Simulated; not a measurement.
Run report: LaHg₂, geometry relaxation (part 1 of 2)

The run: geometry relaxation of LaHg₂ (P6/mmm, 3 atoms in the cell). Method and program: DFT, PBEsol, PAW with the program's default frozen-core files, scalar-relativistic, no spin polarisation.

The structure derives from an entry of the Crystallography Open Database. Its volume is 0.55 times that of the source entry. It belongs to a series of runs on one base structure; here: shape and atoms relaxed at 0.55 of the volume. Figures and captions count atoms from 1; the log counts them from 0 in places.

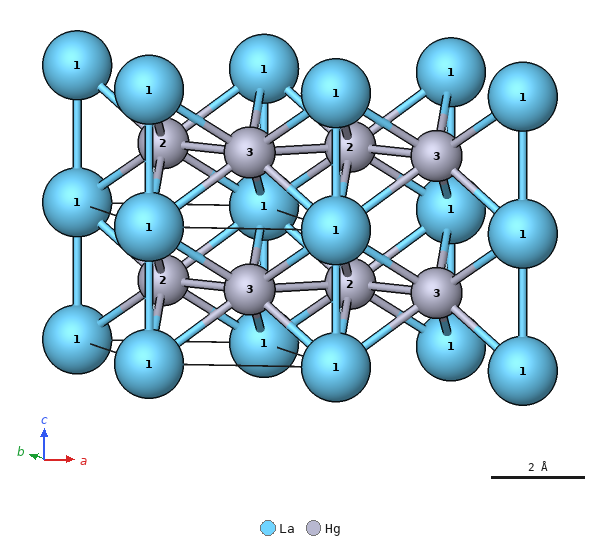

The starting structure (ball-and-stick view of the cell of the calculation, repeated 2 × 1 × 2, seen slightly off an axis; atoms are numbered from 1 in the order of the input). An atom can appear more than once, as a periodic image.

The input:
```yaml
crystal:
  lattice:
    - [4.0621948596, 0.0, 0.0]
    - [-2.0310974298, 3.5179639436, 0.0]
    - [0.0, 0.0, 2.982329425]
  atoms:
    - { symbol: La, position: [0.0, 0.0, 0.0] }
    - { symbol: Hg, position: [0.3333333333, 0.6666666667, 0.5] }
    - { symbol: Hg, position: [0.6666666667, 0.3333333333, 0.5] }
kpoints:
  mp_grid: { grid: [9, 9, 10] }
scf:
  occupations: { method: fermi_dirac, width: 0.05 }
hamiltonian:
  xc: pbesol
  pseudopotentials: { kind: paw }
output:
  forces: true
  stress: true
  write_density: true
  write_potential: true
  elf: true
  volumetric_format: npy
relax:
  f_tol: 0.01
  max_steps: 30
  cell: { stress_tol: 0.45, fix: [volume] }
```

Hardware: 1 thread of Arm Neoverse V1, 24 GiB of memory available, shared host.

Launched with:
```bash
dft run input.yaml --threads 1 --pin off --max-ram 3072MiB --backend cpu --events-out ev --progress --plain --runs-dir out
```

Output:
```
Engine: dft, aarch64-unknown-linux-gnu
Pseudopotentials: kind: paw
Pseudopotential: La, paw, valence charge 11, recommended cutoff 420 eV (normal), La.paw
Pseudopotential: Hg, paw, valence charge 20, recommended cutoff 420 eV (normal), Hg.paw
Functional definition: PBEsol
  exchange = pbesol_x
  correlation = pbesol_c
Crystal: 3 atoms, lattice volume = 42.619 Å³
Basis set: ecut = 420 eV, 837 PW (Γ), exchange–correlation on 60×60×40 points (8 copies of the dense FFT grid, shifted against one another)
Bands: 31, of which v1, the nominal top of the filled ones, is band 26 counted from 1 (25 counted from 0)
Symmetry: 24 space group operations
Space group: P6/mmm (ITA 191), of the structure as read, at distance tolerance 3.5e-5 Å
k-points: 72 of 810
Non-local potential: La, projectors of the file, l = 0: 3, l = 1: 2, l = 2: 2, l = 3: 3
Non-local potential: Hg, projectors of the file, l = 0: 3, l = 1: 2, l = 2: 2, l = 3: 1
PAW form: soft (Blöchl's): semilocal exchange-correlation on the pseudo side does not see the compensation charge
PAW frozen core: La, regenerated for the run's functional, and the local potential with it (the file was generated under x = pbe(κ = 0.804, μ = 0.2195149727645171), c = pbe(β = 0.06672455060314922))
PAW frozen core: Hg, regenerated for the run's functional, and the local potential with it (the file was generated under x = pbe(κ = 0.804, μ = 0.2195149727645171), c = pbe(β = 0.06672455060314922))
PAW one-centre angular grid: La, 590 points (default); XC on 64 Gauss nodes
PAW one-centre angular grid: Hg, 590 points (default); XC on 64 Gauss nodes
Initial density: superposition of atomic densities (neutral atoms: chi_scale 0, normalization atom), corrected by the library's trained network
Initial wavefunctions: pseudopotential atomic-orbital guess
Functional: x = pbesol(κ = 0.804, μ = 0.12345679012345678), c = pbesol(β = 0.046)
SCF iter   1: F=—  HF=-33488.560648 eV  |F-HF|=—  |Δ(HF+E_count)|=         —  Δρ=1.07e-2  dr2=6.68e-2  ethr=1.77e-3  ⟨swp⟩=4.4  Hψ=8948  notcnv=0
preconditioner: auto → Kerker (q_TF=auto, 2.811 Å⁻¹)  [metal: Δε(μ)=0.033 eV  Ē_g=13.907 eV  σ=0.050 eV  W_gap=0.16  n_scr=20 (ndim 8)  ℏωp=33.7 eV  f_vac=0.000  D(μ)=2.12/eV (n_scr^D=20)]
SCF iter   2: F=—  HF=-33488.545270 eV  |F-HF|=—  |Δ(HF+E_count)|=   1.54e-2  Δρ=5.76e-3  dr2=2.13e-2  ethr=1.31e-4  ⟨swp⟩=1.9  Hψ=3782  notcnv=0  defer=6
SCF iter   3: F=—  HF=-33488.538861 eV  |F-HF|=—  |Δ(HF+E_count)|=   6.41e-3  Δρ=8.85e-4  dr2=2.85e-4  ethr=4.18e-5  ⟨swp⟩=2.0  Hψ=3776  notcnv=0  defer=6
SCF iter   4: F=—  HF=-33488.538749 eV  |F-HF|=—  |Δ(HF+E_count)|=   1.12e-4  Δρ=1.52e-4  dr2=1.32e-5  ethr=5.59e-7  ⟨swp⟩=2.1  Hψ=4019  notcnv=0  defer=6
SCF iter   5: F=—  HF=-33488.538764 eV  |F-HF|=—  |Δ(HF+E_count)|=   1.50e-5  Δρ=3.78e-5  dr2=4.71e-7  ethr=2.58e-8  ⟨swp⟩=2.0  Hψ=4015  notcnv=0  defer=19
SCF iter   6: F=-33488.538764 eV  HF=-33488.538764 eV  |F-HF|=5.25e-9  |Δ(HF+E_count)|=   4.72e-8  Δρ=9.10e-6  dr2=2.06e-8  ethr=1.96e-10  ⟨swp⟩=10.3  Hψ=16814  notcnv=0
SCF 1 converged in 6 iterations: F = -33488.538764 eV  dr2 = 2.06e-8
  Residual-converged pass: ⟨swp⟩=1.0  Hψ=2522  notcnv=0  max |occ|·‖R‖ = 7.1e-9 eV (tolerance 1.0e-8 eV)  dr2=2.06e-8  dr2_onsite=7.62e-9  max |Δocc| = 1.3e-10
  greatest PAW one-centre occupation: 1.000 electrons in one spin orbital (limit 2), on the Hg atom at site 2 (counted from 0), in its partial waves of l = 0
relax step   1: F+E_penalty+E_count = -33488.53876415 eV  Δ(F+E_penalty+E_count) = +0.000e0 eV  max|allowed force component| = 2.220e-16 eV/Å  Δτ_max = 0.0000 Å  P = +175.078 GPa  Ω = 42.619 Å³  fix = [volume]  reactions: volume +175.078 GPa  (6 SCF iters, dr2 threshold 1.00e-7 eV, accepted)
Basis set: ecut = 420 eV, 831 PW (Γ), exchange–correlation on 60×60×40 points (8 copies of the dense FFT grid, shifted against one another)
Initial density: handed on by an earlier stage of this run
Initial wavefunctions: those handed on with the density
iter 1 solved again at ethr=1.75e-4 eV; its pass at ethr=3.10e-3 eV (dr2=8.93e-2 eV) is discarded
SCF iter   1: F=—  HF=-33489.679776 eV  |F-HF|=—  |Δ(HF+E_count)|=         —  Δρ=1.07e-2  dr2=8.83e-2  ethr=1.75e-4  ⟨swp⟩=1.8  Hψ=15044  notcnv=0
preconditioner: auto → none  [metal: Δε(μ)=0.076 eV  Ē_g=13.753 eV  σ=0.050 eV  W_gap=0.34  n_scr=8 (ndim 8)  ℏωp=33.7 eV  f_vac=0.000  D(μ)=1.34/eV (n_scr^D=8)]
SCF iter   2: F=—  HF=-33489.660923 eV  |F-HF|=—  |Δ(HF+E_count)|=   1.89e-2  Δρ=5.42e-3  dr2=2.59e-2  ethr=1.73e-4  ⟨swp⟩=3.3  Hψ=4538  notcnv=0  defer=2
SCF iter   3: F=—  HF=-33489.653965 eV  |F-HF|=—  |Δ(HF+E_count)|=   6.96e-3  Δρ=1.98e-3  dr2=1.01e-3  ethr=5.08e-5  ⟨swp⟩=3.2  Hψ=4579  notcnv=0  defer=32
SCF iter   4: F=—  HF=-33489.653810 eV  |F-HF|=—  |Δ(HF+E_count)|=   1.56e-4  Δρ=8.69e-4  dr2=9.18e-5  ethr=1.98e-6  ⟨swp⟩=2.3  Hψ=4191  notcnv=0  defer=32
SCF iter   5: F=—  HF=-33489.653827 eV  |F-HF|=—  |Δ(HF+E_count)|=   1.76e-5  Δρ=1.38e-4  dr2=3.64e-6  ethr=1.80e-7  ⟨swp⟩=1.8  Hψ=2632  notcnv=0  defer=32
SCF iter   6: F=-33489.653827 eV  HF=-33489.653827 eV  |F-HF|=1.22e-9  |Δ(HF+E_count)|=   1.50e-7  Δρ=1.86e-5  dr2=5.27e-8  ethr=5.88e-10  ⟨swp⟩=11.9  Hψ=20919  notcnv=0
SCF 2 converged in 6 iterations: F = -33489.653827 eV  dr2 = 5.27e-8
relax step   2: F+E_penalty+E_count = -33489.65382715 eV  Δ(F+E_penalty+E_count) = -1.115e0 eV  max|allowed force component| = 4.441e-16 eV/Å  Δτ_max = 0.0000 Å  P = +162.807 GPa  Ω = 42.619 Å³  energy of the carried Pulay correction = -1.008e-4 eV  fix = [volume]  reactions: volume +162.807 GPa  (6 SCF iters, dr2 threshold 3.00e-7 eV, accepted)
Basis set: ecut = 420 eV, 843 PW (Γ), exchange–correlation on 60×60×40 points (8 copies of the dense FFT grid, shifted against one another)
iter 1 solved again at ethr=1.00e-4 eV; its pass at ethr=3.10e-3 eV (dr2=5.11e-2 eV) is discarded
SCF iter   1: F=—  HF=-33490.379861 eV  |F-HF|=—  |Δ(HF+E_count)|=         —  Δρ=8.55e-3  dr2=4.94e-2  ethr=1.00e-4  ⟨swp⟩=2.1  Hψ=16777  notcnv=0
preconditioner: auto → none  [metal: Δε(μ)=0.027 eV  Ē_g=13.634 eV  σ=0.050 eV  W_gap=0.13  n_scr=8 (ndim 8)  ℏωp=33.7 eV  f_vac=0.000  D(μ)=1.60/eV (n_scr^D=8)]
SCF iter   2: F=—  HF=-33490.370247 eV  |F-HF|=—  |Δ(HF+E_count)|=   9.61e-3  Δρ=4.65e-3  dr2=1.98e-2  ethr=9.69e-5  ⟨swp⟩=3.2  Hψ=4230  notcnv=0
SCF iter   3: F=—  HF=-33490.365570 eV  |F-HF|=—  |Δ(HF+E_count)|=   4.68e-3  Δρ=1.96e-3  dr2=1.09e-3  ethr=3.88e-5  ⟨swp⟩=3.0  Hψ=4294  notcnv=0  defer=14
SCF iter   4: F=—  HF=-33490.365363 eV  |F-HF|=—  |Δ(HF+E_count)|=   2.07e-4  Δρ=8.28e-4  dr2=8.10e-5  ethr=2.15e-6  ⟨swp⟩=2.3  Hψ=4189  notcnv=0  defer=15
SCF iter   5: F=—  HF=-33490.365382 eV  |F-HF|=—  |Δ(HF+E_count)|=   1.96e-5  Δρ=1.43e-4  dr2=3.33e-6  ethr=1.59e-7  ⟨swp⟩=2.2  Hψ=3716  notcnv=0  defer=15
SCF iter   6: F=-33490.365383 eV  HF=-33490.365383 eV  |F-HF|=3.46e-9  |Δ(HF+E_count)|=   1.94e-7  Δρ=1.56e-5  dr2=3.78e-8  ethr=5.88e-10  ⟨swp⟩=9.4  Hψ=19662  notcnv=0
SCF 3 converged in 6 iterations: F = -33490.365383 eV  dr2 = 3.78e-8
relax step   3: F+E_penalty+E_count = -33490.36538252 eV  Δ(F+E_penalty+E_count) = -7.116e-1 eV  max|allowed force component| = 2.837e-16 eV/Å  Δτ_max = 0.0000 Å  P = +154.916 GPa  Ω = 42.619 Å³  energy of the carried Pulay correction = -1.996e-4 eV  fix = [volume]  reactions: volume +154.916 GPa  (6 SCF iters, dr2 threshold 3.00e-7 eV, accepted)
Basis set: ecut = 420 eV, 855 PW (Γ), exchange–correlation on 60×60×40 points (8 copies of the dense FFT grid, shifted against one another)
iter 1 solved again at ethr=1.75e-4 eV; its pass at ethr=3.10e-3 eV (dr2=8.91e-2 eV) is discarded
SCF iter   1: F=—  HF=-33490.587203 eV  |F-HF|=—  |Δ(HF+E_count)|=         —  Δρ=1.05e-2  dr2=8.59e-2  ethr=1.75e-4  ⟨swp⟩=2.1  Hψ=16507  notcnv=0
preconditioner: auto → none  [metal: Δε(μ)=0.050 eV  Ē_g=13.060 eV  σ=0.050 eV  W_gap=0.24  n_scr=8 (ndim 8)  ℏωp=33.4 eV  f_vac=0.000  D(μ)=0.88/eV (n_scr^D=6)]
SCF iter   2: F=—  HF=-33490.564728 eV  |F-HF|=—  |Δ(HF+E_count)|=   2.25e-2  Δρ=5.77e-3  dr2=2.50e-2  ethr=1.69e-4  ⟨swp⟩=3.7  Hψ=4394  notcnv=0
SCF iter   3: F=—  HF=-33490.558059 eV  |F-HF|=—  |Δ(HF+E_count)|=   6.67e-3  Δρ=2.07e-3  dr2=1.39e-3  ethr=4.89e-5  ⟨swp⟩=3.1  Hψ=4727  notcnv=0  defer=20
SCF iter   4: F=—  HF=-33490.557694 eV  |F-HF|=—  |Δ(HF+E_count)|=   3.65e-4  Δρ=8.30e-4  dr2=8.33e-5  ethr=2.72e-6  ⟨swp⟩=2.1  Hψ=3890  notcnv=0  defer=20
SCF iter   5: F=—  HF=-33490.557669 eV  |F-HF|=—  |Δ(HF+E_count)|=   2.45e-5  Δρ=1.97e-4  dr2=5.24e-6  ethr=1.63e-7  ⟨swp⟩=2.2  Hψ=3649  notcnv=0  defer=20
SCF iter   6: F=-33490.557669 eV  HF=-33490.557669 eV  |F-HF|=7.19e-9  |Δ(HF+E_count)|=   1.66e-7  Δρ=1.69e-5  dr2=3.43e-8  ethr=5.88e-10  ⟨swp⟩=8.9  Hψ=19735  notcnv=0
SCF 4 converged in 6 iterations: F = -33490.557669 eV  dr2 = 3.43e-8
relax step   4: F+E_penalty+E_count = -33490.55766902 eV  Δ(F+E_penalty+E_count) = -1.923e-1 eV  max|allowed force component| = 1.542e-16 eV/Å  Δτ_max = 0.0000 Å  P = +151.626 GPa  Ω = 42.619 Å³  energy of the carried Pulay correction = -2.959e-4 eV  fix = [volume]  reactions: volume +151.626 GPa  (6 SCF iters, dr2 threshold 3.00e-7 eV, accepted)
iter 1 solved again at ethr=1.27e-5 eV; its pass at ethr=3.10e-3 eV (dr2=6.48e-3 eV) is discarded
SCF iter   1: F=—  HF=-33490.574861 eV  |F-HF|=—  |Δ(HF+E_count)|=         —  Δρ=2.83e-3  dr2=6.82e-3  ethr=1.27e-5  ⟨swp⟩=2.3  Hψ=14466  notcnv=0
preconditioner: auto → none  [metal: Δε(μ)=0.073 eV  Ē_g=13.631 eV  σ=0.050 eV  W_gap=0.35  n_scr=8 (ndim 8)  ℏωp=33.7 eV  f_vac=0.000  D(μ)=0.68/eV (n_scr^D=6)]
SCF iter   2: F=—  HF=-33490.572974 eV  |F-HF|=—  |Δ(HF+E_count)|=   1.89e-3  Δρ=1.63e-3  dr2=1.89e-3  ethr=1.27e-5  ⟨swp⟩=2.9  Hψ=4012  notcnv=0
SCF iter   3: F=—  HF=-33490.572489 eV  |F-HF|=—  |Δ(HF+E_count)|=   4.85e-4  Δρ=5.25e-4  dr2=1.18e-4  ethr=3.70e-6  ⟨swp⟩=2.3  Hψ=3983  notcnv=0
SCF iter   4: F=—  HF=-33490.572441 eV  |F-HF|=—  |Δ(HF+E_count)|=   4.84e-5  Δρ=2.10e-4  dr2=6.67e-6  ethr=2.31e-7  ⟨swp⟩=2.0  Hψ=3983  notcnv=0
SCF iter   5: F=—  HF=-33490.572439 eV  |F-HF|=—  |Δ(HF+E_count)|=   1.29e-6  Δρ=4.68e-5  dr2=3.69e-7  ethr=1.31e-8  ⟨swp⟩=2.0  Hψ=3519  notcnv=0
SCF iter   6: F=-33490.572439 eV  HF=-33490.572439 eV  |F-HF|=4.58e-10  |Δ(HF+E_count)|=   7.21e-8  Δρ=4.62e-6  dr2=2.87e-9  ethr=5.88e-10  ⟨swp⟩=9.8  Hψ=18098  notcnv=0
SCF 5 converged in 6 iterations: F = -33490.572439 eV  dr2 = 2.87e-9
  Residual-converged pass: ⟨swp⟩=1.1  Hψ=2525  notcnv=0  max |occ|·‖R‖ = 7.1e-9 eV (tolerance 1.0e-8 eV)  dr2=2.87e-9  dr2_onsite=6.16e-10  max |Δocc| = 6.6e-11
relax step   5: F+E_penalty+E_count = -33490.57243935 eV  Δ(F+E_penalty+E_count) = -1.477e-2 eV  max|allowed force component| = 7.093e-17 eV/Å  Δτ_max = 0.0000 Å  P = +151.748 GPa  Ω = 42.619 Å³  energy of the carried Pulay correction = -2.748e-4 eV  fix = [volume]  reactions: volume +151.748 GPa  (6 SCF iters, dr2 threshold 3.00e-7 eV, accepted)
iter 1 solved again at ethr=2.39e-7 eV; its pass at ethr=3.10e-3 eV (dr2=1.22e-4 eV) is discarded
SCF iter   1: F=—  HF=-33490.572683 eV  |F-HF|=—  |Δ(HF+E_count)|=         —  Δρ=3.11e-4  dr2=8.32e-5  ethr=2.39e-7  ⟨swp⟩=3.0  Hψ=13273  notcnv=0
preconditioner: auto → none  [metal: Δε(μ)=0.063 eV  Ē_g=13.589 eV  σ=0.050 eV  W_gap=0.30  n_scr=8 (ndim 8)  ℏωp=33.7 eV  f_vac=0.000  D(μ)=0.74/eV (n_scr^D=6)]
SCF iter   2: F=—  HF=-33490.572655 eV  |F-HF|=—  |Δ(HF+E_count)|=   2.73e-5  Δρ=1.84e-4  dr2=2.37e-5  ethr=1.63e-7  ⟨swp⟩=2.0  Hψ=3537  notcnv=0
SCF iter   3: F=—  HF=-33490.572649 eV  |F-HF|=—  |Δ(HF+E_count)|=   6.16e-6  Δρ=5.91e-5  dr2=1.37e-6  ethr=4.64e-8  ⟨swp⟩=2.0  Hψ=3767  notcnv=0
SCF iter   4: F=-33490.572649 eV  HF=-33490.572649 eV  |F-HF|=2.02e-8  |Δ(HF+E_count)|=   4.25e-7  Δρ=2.37e-5  dr2=8.27e-8  ethr=5.88e-10  ⟨swp⟩=10.1  Hψ=20356  notcnv=0
SCF 6 converged in 4 iterations: F = -33490.572649 eV  dr2 = 8.27e-8
  Residual-converged pass: ⟨swp⟩=1.2  Hψ=2554  notcnv=0  max |occ|·‖R‖ = 7.0e-9 eV (tolerance 1.0e-8 eV)  dr2=8.27e-8  dr2_onsite=1.69e-8  max |Δocc| = 3.3e-11
relax step   6: F+E_penalty+E_count = -33490.57264864 eV  Δ(F+E_penalty+E_count) = -2.093e-4 eV  max|allowed force component| = 8.327e-17 eV/Å  Δτ_max = 0.0000 Å  P = +151.716 GPa  Ω = 42.619 Å³  energy of the carried Pulay correction = -2.771e-4 eV  fix = [volume]  reactions: volume +151.716 GPa  (4 SCF iters, dr2 threshold 3.00e-7 eV, accepted)
Basis set: ecut = 420 eV, 855 PW (Γ), exchange–correlation on 60×60×36 points (8 copies of the dense FFT grid, shifted against one another)
Initial wavefunctions: pseudopotential atomic-orbital guess (no wavefunctions were taken with the density)
iter 1 solved again at ethr=2.12e-8 eV; its pass at ethr=3.10e-3 eV (dr2=1.08e-5 eV) is discarded
SCF iter   1: F=—  HF=-33490.574103 eV  |F-HF|=—  |Δ(HF+E_count)|=         —  Δρ=5.96e-4  dr2=7.73e-6  ethr=2.12e-8  ⟨swp⟩=4.5  Hψ=15997  notcnv=0
preconditioner: auto → none  [metal: Δε(μ)=0.065 eV  Ē_g=13.593 eV  σ=0.050 eV  W_gap=0.31  n_scr=8 (ndim 8)  ℏωp=33.7 eV  f_vac=0.000  D(μ)=0.73/eV (n_scr^D=6)]
SCF iter   2: F=—  HF=-33490.574138 eV  |F-HF|=—  |Δ(HF+E_count)|=   3.50e-5  Δρ=2.96e-4  dr2=1.82e-6  ethr=1.52e-8  ⟨swp⟩=1.1  Hψ=2241  notcnv=0
SCF iter   3: F=—  HF=-33490.574151 eV  |F-HF|=—  |Δ(HF+E_count)|=   1.28e-5  Δρ=2.89e-5  dr2=4.30e-7  ethr=3.58e-9  ⟨swp⟩=2.0  Hψ=3608  notcnv=0
SCF iter   4: F=—  HF=-33490.574151 eV  |F-HF|=—  |Δ(HF+E_count)|=   1.03e-7  Δρ=8.48e-6  dr2=2.12e-8  ethr=8.44e-10  ⟨swp⟩=2.0  Hψ=3730  notcnv=0
SCF iter   5: F=-33490.574151 eV  HF=-33490.574151 eV  |F-HF|=8.15e-10  |Δ(HF+E_count)|=  8.15e-10  Δρ=3.03e-6  dr2=6.64e-10  ethr=4.76e-12  ⟨swp⟩=7.7  Hψ=14577  notcnv=0
SCF 7 converged in 5 iterations: F = -33490.574151 eV  dr2 = 6.64e-10
relax step   7: F+E_penalty+E_count = -33490.57415075 eV  Δ(F+E_penalty+E_count) = -1.502e-3 eV  max|allowed force component| = 5.243e-17 eV/Å  Δτ_max = 0.0000 Å  P = +151.785 GPa  Ω = 42.619 Å³  fix = [volume]  reactions: volume +151.785 GPa  stress off target by 6.29e-2 GPa on what of the cell is left free  SCF on the basis re-selected at this cell (its energy is not comparable with the rows above)  (5 SCF iters)
```

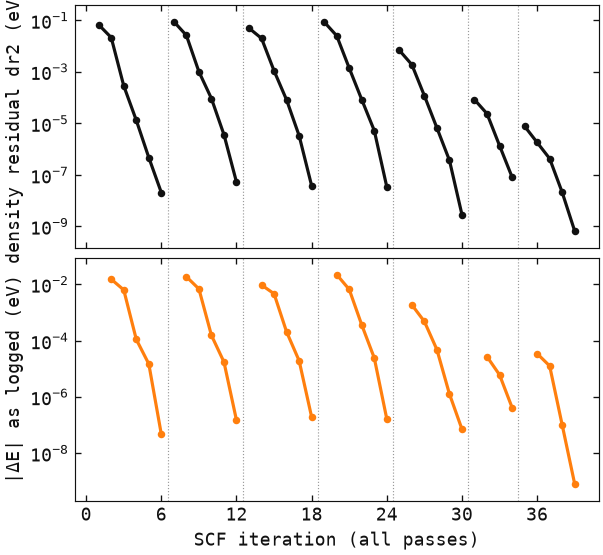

Convergence of the self-consistent field: density residual dr2 and size of the energy change against the SCF iteration. The dotted lines part the SCF passes of the relaxation: geometry steps, rejected trials and re-solves on a re-selected basis. The 7 passes take 4 to 6 iterations each, 39 in all.

Timing: the run behind this (3 atoms in its input) needed 39 s on one thread of Arm Neoverse V1. The machine was shared with other jobs. The program was a development build.
